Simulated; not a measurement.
# HfO2: a one-atom displacement scan, part 2 of 2

The task, for HfO2: map the energy as atom 1 (Hf) is pushed off its site.

DFT r2SCAN, scalar-relativistic, plane waves, PAW.

## (12) At x = 0.525 Å

input.yaml

```yaml
crystal:
  lattice:
    - [3.55801933, 0.0, 0.0]
    - [0.0, 3.55801933, 0.0]
    - [0.0, 0.0, 5.17186121]
  atoms:
    - { symbol: Hf, position: [0.3719913632, 0.5, 0.5504886238] }
    - { symbol: Hf, position: [0.0, 0.0, 0.0] }
    - { symbol: O, position: [0.0, 0.5, 0.69720788] }
    - { symbol: O, position: [0.5, 0.0, 0.80279212] }
    - { symbol: O, position: [0.5, 0.0, 0.30279212] }
    - { symbol: O, position: [0.0, 0.5, 0.19720788] }
basis:
  ecutwfc: 500
kpoints:
  mp_grid: { grid: [6, 6, 6] }
hamiltonian:
  xc: r2scan
scf:
  occupations: { method: gaussian, width: 0.05 }
output:
  forces: true
  stress: true
  eigenvalues: true
  write_density: true
  write_potential: true
  elf: true
  volumetric_format: npy
```

Started as:

```bash
dft run input.yaml --threads 2 --pin off --max-ram 5120MiB --backend cpu --events-out ev --progress --plain --runs-dir out
```

Standard output:

```text
[... 38 lines left out ...]
SCF 1 converged in 10 iterations: F = -33747.645209 eV  dr2 = 2.10e-8
  Residual-converged pass: ⟨swp⟩=1.0  Hψ=4003  notcnv=0  max |occ|·‖R‖ = 7.0e-9 eV (tolerance 1.0e-8 eV)  dr2=2.10e-8  dr2_τ=5.19e-9  dr2_onsite=1.67e-8  max |Δocc| = 0.0e0
SCF converged after 10 iterations
Free energy (F): -33747.645209 eV
Harris-Foulkes:  -33747.645209 eV  (|F-HF|=2.31e-8)
Internal energy: -33747.645209 eV  (E = F + TS)
E sigma→0 (E₀):  -33747.645209 eV
Fermi energy:    17.841594 eV
--- Per-component energies (eV) ---
  E_band       = 40.048344
  E_kinetic    = 1570.535482
  E_local      = -11954.045130  (includes V_loc(G=0)·N_el)
  E_nonlocal   = -2299.253590
  E_hartree    = 5498.852099
  E_xc         = -865.952376
  E_vxc        = -1016.635951  (∫ρ·V_xc dr)
  E_paw        = -14550.432505  (= ΣΔE_a)
  E_vpaw       = 2685.909371  (= ΣTr[D̂ρ^β])
  E_aug_tail   = 0.004151  (compensation charges beyond the density's cutoff)
  E_vtau       = 55.835579  (kinetic-family band-sum trace: ∫τ·v_τ [+ j·A + Jᵃ·Aᵃ] dr)
  E_ewald      = -11147.868619
  E_core_change = 0.515280  (= ΣΔE_core)
  E_smearing   = -0.000000  (= −TS)
  E_closure    = -0.000000  (closes the sum)
  Σ components = -33747.645209   (vs F -33747.645209, Δ=0.00e0)
--- Forces (eV/Å), atoms counted from 1 ---
  atom   1  Hf    23.48105037     0.00000000   -17.01515812
  atom   2  Hf    -0.37801765     0.00000000     5.21278299
  atom   3  O    -21.73226498     0.00000000    12.36306756
  atom   4  O     -0.83794705     0.00000000    -0.52581083
  atom   5  O     -1.16558996     0.00000000     1.00384153
  atom   6  O      0.63274065     0.00000000    -1.03871148
  max |Σ_I F_I| component: 2.86e-5 eV/Å
--- Stress (GPa, compression-positive) ---
       78.058852       0.000000     -43.845160
        0.000000       1.701981       0.000000
      -43.845197       0.000000      24.306085
  P = ⅓ Tr σ = 34.6890 GPa (346.890 kbar)
--- Band table (eV; the first three rows and the last of 80) ---
  k-point 0: bands = ["-47.1289", "-46.4915", "-17.0092", "-15.3722", "-15.1234", "-15.0775", "-14.4647", "-14.3431", "-4.4095", "-3.2722", "-2.1251", "-0.8260", "4.5091", "4.5175", "4.5326", "4.5504", "4.5608", "4.5630", "4.6039", "5.2093", "5.2202", "5.2816", "5.4550", "5.4611", "5.4899", "5.5086", "8.5241", "9.2879", "9.6281", "10.2445", "12.0951", "12.3234", "12.4117", "12.5112", "13.5442", "14.8823", "15.1864", "15.8040", "19.7234", "20.3679", "21.3405", "21.6391", "22.5694", "23.6289", "24.0827", "25.0962"]
  k-point 1: bands = ["-47.1288", "-46.4915", "-17.0070", "-15.3653", "-15.1218", "-15.0782", "-14.4788", "-14.3450", "-4.3289", "-3.2706", "-2.2161", "-0.8435", "4.5091", "4.5175", "4.5309", "4.5504", "4.5607", "4.5631", "4.6033", "5.2094", "5.2166", "5.2749", "5.4551", "5.4590", "5.4895", "5.5041", "8.6482", "9.3201", "9.8014", "10.3257", "11.8935", "11.9651", "12.4470", "12.8507", "13.4036", "14.7776", "14.9769", "15.8107", "19.8942", "20.3843", "21.5766", "21.7969", "22.4661", "23.8301", "24.2201", "25.0711"]
  k-point 2: bands = ["-47.1287", "-46.4916", "-17.0027", "-15.3507", "-15.1185", "-15.0796", "-14.5077", "-14.3488", "-4.1435", "-3.2668", "-2.4248", "-0.8758", "4.5091", "4.5175", "4.5276", "4.5504", "4.5605", "4.5634", "4.6024", "5.2076", "5.2096", "5.2631", "5.4551", "5.4566", "5.4888", "5.4948", "8.9178", "9.3901", "10.2104", "10.4942", "11.5553", "11.7376", "12.4950", "12.6777", "13.4901", "13.8886", "15.1503", "15.8505", "20.3184", "20.4140", "21.6420", "22.3103", "22.4463", "24.2976", "24.5010", "24.9834"]
  k-point 79: bands = ["-47.1164", "-46.4792", "-17.2412", "-15.4407", "-15.4011", "-15.2418", "-14.5418", "-14.5037", "-3.2427", "-2.5168", "-1.7954", "-1.0407", "4.4855", "4.5093", "4.5183", "4.5257", "4.5299", "4.5797", "4.5810", "5.1510", "5.1607", "5.1723", "5.4592", "5.4697", "5.4870", "5.4941", "8.4317", "9.5264", "10.8482", "11.1129", "11.1175", "12.1507", "12.1599", "12.5031", "13.4779", "13.7953", "15.1212", "15.9598", "20.7194", "20.9530", "21.8941", "22.0946", "22.7719", "22.9688", "23.1575", "24.0858"]
```

Run time: 11 s. Hardware: 2 threads of AMD EPYC 9R45 (Zen 5), shared host; peak memory 0.67 GiB.

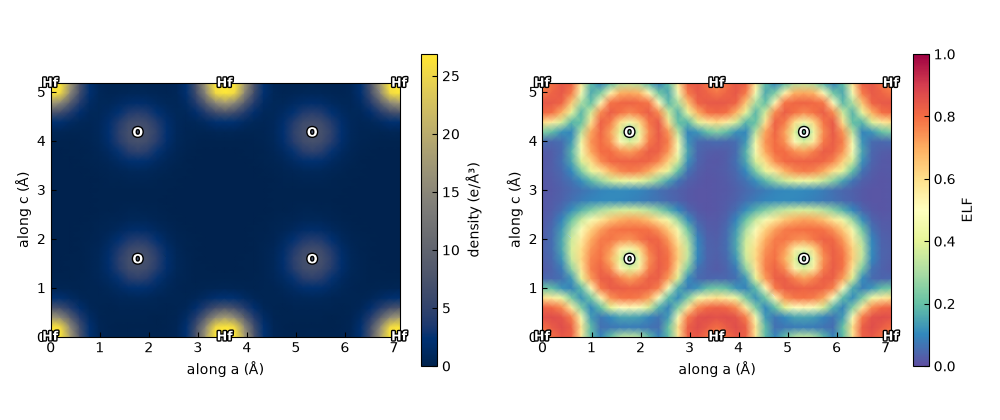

Density (left) and ELF (right) in a lattice plane of the grid's cell (edges 3.56 and 5.17 Å, at 0.000 of the third edge), which holds Hf and O. Only atoms in the plane are labelled; the density scale stops at 26.88 e/Å³. Both are smooth fields of the valence electrons: close to the nuclei they are not physical.

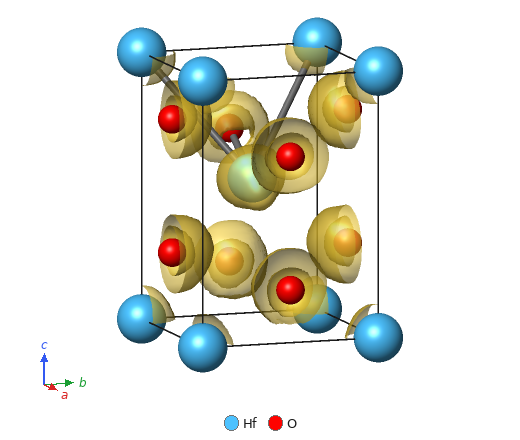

Surface of ELF = 0.78, drawn in one cell.

Outside the cores ELF peaks at 0.85 beside O, off the lines to its neighbours, 0.6 Å from O; 0.84 in the shell around O, 0.6 Å from O.

## (13) The scan collected

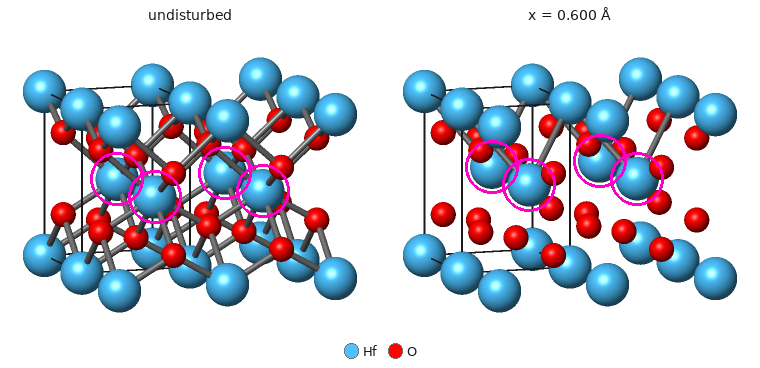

The undisturbed cell and the costliest point of the scan, at one scale, with neighbouring cells. Atom 1 and its images are ringed.

Collected from the runs (energy zero: the undisturbed cell):

```csv
x (Å),ΔE (meV/cell),force on the moved atoms (eV/Å),pressure (GPa),gap on the mesh (eV)
-0.600,2511.8,10.739,26.0,3.84
-0.450,1279.0,6.177,16.2,4.40
-0.300,558.7,3.643,9.6,4.94
-0.150,148.2,1.881,5.6,5.08
0.000,0.0,0.000,4.1,5.31
0.150,204.8,-3.034,5.9,5.00
0.300,1047.1,-8.832,12.1,4.65
0.450,3113.9,-19.895,24.8,4.16
0.525,4922.1,-28.834,34.7,3.76
0.600,7533.6,-41.575,48.3,3.30
```

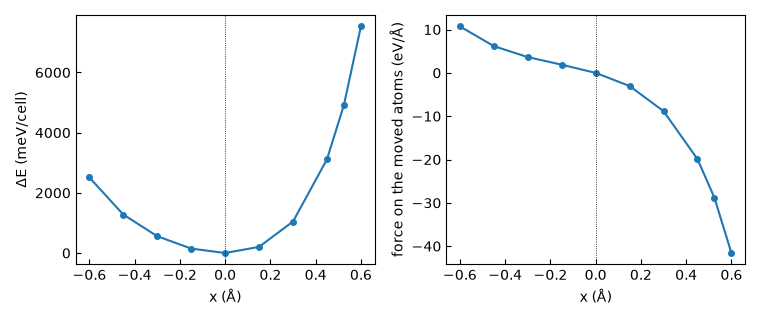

ΔE and force on the moved atoms along the scan.

## (14) Summary of results

What follows sums up all 2 parts.

```
                             quantity        value
force constant along x, over ±0.150 Å  16.39 eV/Å²
```

The restoring force grows by 16.39 eV/Å per Å near the site; for the mass of Hf against a rigid frame that is a vibration of about 158 cm⁻¹. The step of 0.15 Å is wide, so anharmonic terms mix in. The undisturbed cell stays the lowest of the sampled points. The well is lopsided: x = 0.600 Å costs 7534 meV against 2512 meV on the other side, and the dearer side brings atoms closer together. The gap on the mesh stays between 3.30 and 5.31 eV. Spin-orbit coupling is left out, which matters for the bands of Hf. Where forces pass 15 eV/Å atoms stand far too close, the PAW spheres overlap strongly and those numbers are rough.
